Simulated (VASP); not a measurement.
# How biaxial strain in the (110) plane changes Ge, part 2 of 2

Wanted: the response of Ge to biaxial strain in the (110) plane, as a table, with a fit that predicts a row left out.

VASP 6.6.1, plane waves and PAW; the level of theory is named at each step.

So far. Step 5 (Band edges, r2SCAN with spin-orbit coupling): The run ends at a pressure of -0.40 GPa, with forces up to 0.017 eV/Å.

### Step 6. The whole series

LASPH is off in runs at PBEsol and on in runs at TB-mBJ and r2SCAN.

The other members went through these steps as far as the tables show, with the same cutoff and, step by step, the same mesh; 41 runs are not shown. The session took 4.0 core hours (wall time by ranks) on a shared machine.

```csv
in-plane strain (%),strain along the normal (%),"in-plane stress, tension positive (GPa)",energy above the unstrained row (meV/atom)
-2.000,1.106,-3.229,9.855
-1.500,0.750,-2.396,5.706
-1.000,0.429,-1.573,2.675
-0.500,0.214,-0.751,0.778
0,-0.017,0.022,0.000
0.500,-0.264,0.769,0.274
1.000,-0.499,1.532,1.633
1.500,-0.693,2.256,4.070
2.000,-1.000,2.713,7.531
```

Slopes at zero strain, from cubics through all rows: strain ratio -0.443, stress over strain 158 GPa.

Band edges at TB-mBJ with spin-orbit coupling, counted from the valence-band top at Γ, spin-orbit pairs averaged, with one row partly withheld:

```csv
in-plane strain (%),gap (eV),conduction band at Γ (eV),Δ or X valley along z (eV),Δ or X valley along x (eV),L valley along [111] (eV),L valley along [-111] (eV),second valence level below the top (eV),third valence level below the top (eV)
-2.000,0.406,0.741,0.622,0.834,0.771,0.406,0.128,0.454
-1.500,0.473,?,0.723,0.862,0.732,0.473,0.104,0.389
-1.000,0.535,0.720,0.811,0.892,0.695,0.535,0.073,0.336
-0.500,0.575,0.677,0.877,0.914,0.654,0.575,0.041,0.302
0,0.615,0.632,0.938,0.937,0.615,0.616,0.001,0.275
0.500,0.524,0.530,0.940,0.909,0.524,0.606,0.055,0.307
1.000,0.422,0.422,0.930,0.877,0.433,0.587,0.106,0.344
1.500,0.309,0.309,0.916,0.848,0.346,0.564,0.155,0.384
2.000,0.177,0.177,0.860,0.793,0.230,0.529,0.239,0.456
```

Conduction masses, in electron masses:

```csv
in-plane strain (%),"conduction mass at Γ, across it","L [111] mass, longitudinal","L [111] mass, transverse along [1-10]"
-2.000,0.054,1.783,0.096
-1.500,0.049,1.757,0.095
-1.000,0.045,1.735,0.094
-0.500,0.040,1.751,0.093
0,0.036,1.742,0.092
0.500,0.033,1.734,0.091
1.000,0.030,1.712,0.090
1.500,0.026,1.705,0.089
2.000,0.024,1.675,0.088
```

Band edges at r2SCAN with spin-orbit coupling, counted from the valence-band top at Γ, spin-orbit pairs averaged:

```csv
in-plane strain (%),gap (eV),conduction band at Γ (eV),Δ or X valley along z (eV),Δ or X valley along x (eV),L valley along [111] (eV),L valley along [-111] (eV),second valence level below the top (eV),third valence level below the top (eV)
-2.000,0.128,0.388,0.354,0.592,0.513,0.128,0.130,0.461
-1.500,0.194,0.380,0.461,0.616,0.467,0.194,0.105,0.399
-1.000,0.253,0.358,0.550,0.638,0.421,0.253,0.073,0.348
-0.500,0.292,0.311,0.618,0.658,0.375,0.292,0.041,0.315
0,0.262,0.262,0.679,0.678,0.330,0.331,0.001,0.288
0.500,0.158,0.159,0.679,0.646,0.233,0.320,0.054,0.320
1.000,0.050,0.050,0.670,0.615,0.141,0.303,0.105,0.356
```

### Step 7. Working out the slope

The quantity to fit is the conduction level at Γ above the mean of the three top valence levels at TB-mBJ with spin-orbit coupling: 0.935, 0.857, 0.792, 0.723, 0.651, 0.573, 0.489, 0.409 eV in the rows shown.

Fitting a parabola to the 8 known rows (e: strain in %) gives E = − 0.01349 e² − 0.1346 e + 0.7252 in eV; the residuals are 0.0056 eV r.m.s.

For the withheld row, e = -1.5, the fit gives 0.8967 eV.

### Step 8. The withheld row

The calculation gives 0.9018 eV, so the prediction is 0.0051 eV too low, within twice the residual of the fit.

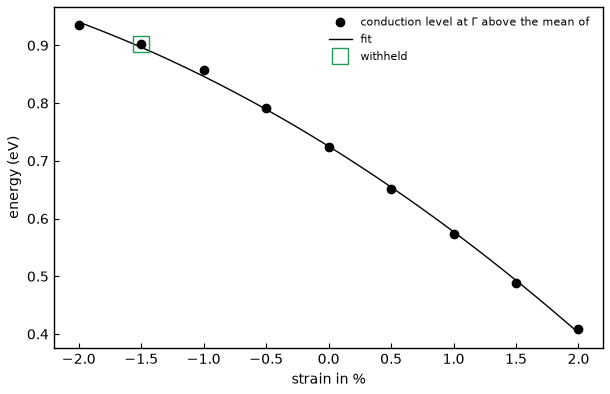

The rows, the fit and the withheld row.

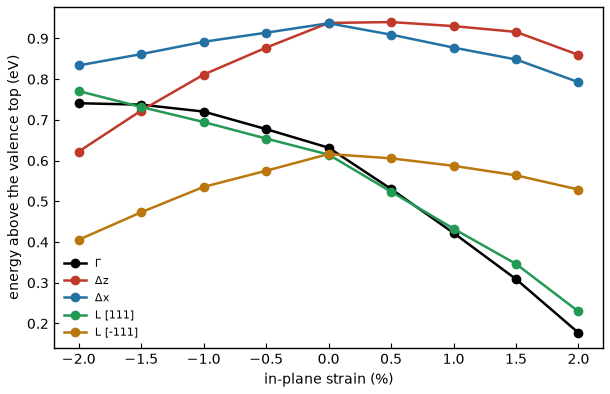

Conduction valleys at TB-mBJ with spin-orbit coupling.

### Step 9. Results

```json
{
  "ratio of normal to in-plane strain": "-0.443",
  "biaxial modulus": "158 GPa",
  "gap of the unstrained cell, TB-mBJ with spin-orbit coupling": "0.61 eV",
  "gap of the unstrained cell, r2SCAN with spin-orbit coupling": "0.26 eV",
  "slope at zero strain of the conduction level at Γ above the mean of the three top valence levels, TB-mBJ with spin-orbit coupling": "-135 meV per %",
  "error of the predicted row": "-5.1 meV"
}
```

**Reading.** As a check, the curvature of the energy gives 153 GPa for the same modulus (energy per volume = M × strain²), 3 % from the slope of the stress. The energy also has a linear term worth 0.18 GPa that the stress column lacks, a mark of the finite basis. At TB-mBJ with spin-orbit coupling the lowest conduction valley is in turn L, Γ from the first row to the last, and the gap runs between 0.18 and 0.61 eV. At zero strain Γ and L lie only 17 meV apart here, so their order is sensitive to the level and the lattice constant. At r2SCAN with spin-orbit coupling the lowest conduction valley is in turn L, Γ from the first row to the last, and the gap runs between 0.05 and 0.29 eV. At zero strain this level puts Γ lowest, whereas real Ge has its minimum at L, so crossings are misplaced. At zero strain Γ and L lie only 68 meV apart here, so their order is sensitive to the level and the lattice constant. At r2SCAN with spin-orbit coupling the gap falls under 0.05 eV in some or all rows, where bands may have changed order, so 2 rows at and beyond those points are left out of its table. The gap at PBEsol is under 0.05 eV in some or all rows and is left out; the elastic columns come from such cells and can be uneven. Hole masses are left out throughout, since the top bands are degenerate or cross in many series; of conduction masses, those of the Γ, L and (for Si and Ge under (001) strain) Δ valleys are kept where they change by under an eighth between rows. A measured gap of unstrained Ge is 0.74 eV (arxiv:cond-mat/0503738, indirect gap, 4.2 K); the static gaps here belong to the lattice relaxed at PBEsol. TB-mBJ is a potential fitted for gaps; it has no energy functional, so its total energies and forces mean nothing, and its bands tend to come out too narrow. r2SCAN opens gaps somewhat over GGA but leaves them below measured values as a rule. Δ or X levels are the lowest on their line, refined by a parabola unless they lie at X; the gap is read from all points sampled and can differ from the lowest valley by some meV, or by tens of meV where strain moves the valence top off Γ. Temperature, zero-point motion and excitons are left out.

Measured cost of this study's runs, whether or not they are used above (VASP, Ge, 2 atoms, cutoff 470 eV), on shared hosts:

| run | level | k-mesh | hardware | runs | wall time |
| --- | --- | --- | --- | --- | --- |
| cell relaxation | PBEsol | 9×9×9 | 8 MPI ranks of Intel Xeon 6975P-C (Granite Rapids) | 1 | 6.2 s |
| relaxation of atoms | PBEsol | 9×9×9 | 2 MPI ranks of Intel Xeon 6975P-C (Granite Rapids) | 25 | 5.8 to 60 s each |
| SCF and bands | TB-mBJ, spin-orbit | 7×7×7 | 2 MPI ranks of Intel Xeon 6975P-C (Granite Rapids) | 9 | 3.5 to 5.7 min each |
| SCF and bands | r2SCAN, spin-orbit | 7×7×7 | 2 MPI ranks of Intel Xeon 6975P-C (Granite Rapids) | 9 | 7.1 to 8.8 min each |

[Lines on the potential files, build, host, timing and source positions are cut from VASP's logs without a mark.]

[Logs are printed without paths, hosts, clocks, repeated set-up lines and the standing remarks that a program may print on its own settings, such as how far it seeks lower states.]

[Hosts, paths, dates, database ids (printed as entryN), source tags and the programs' standing remarks are cut or masked in the printed files.]

[In band tables of VASP the shares of atoms and orbitals are scaled to a sum of 1 inside the atoms' spheres.]
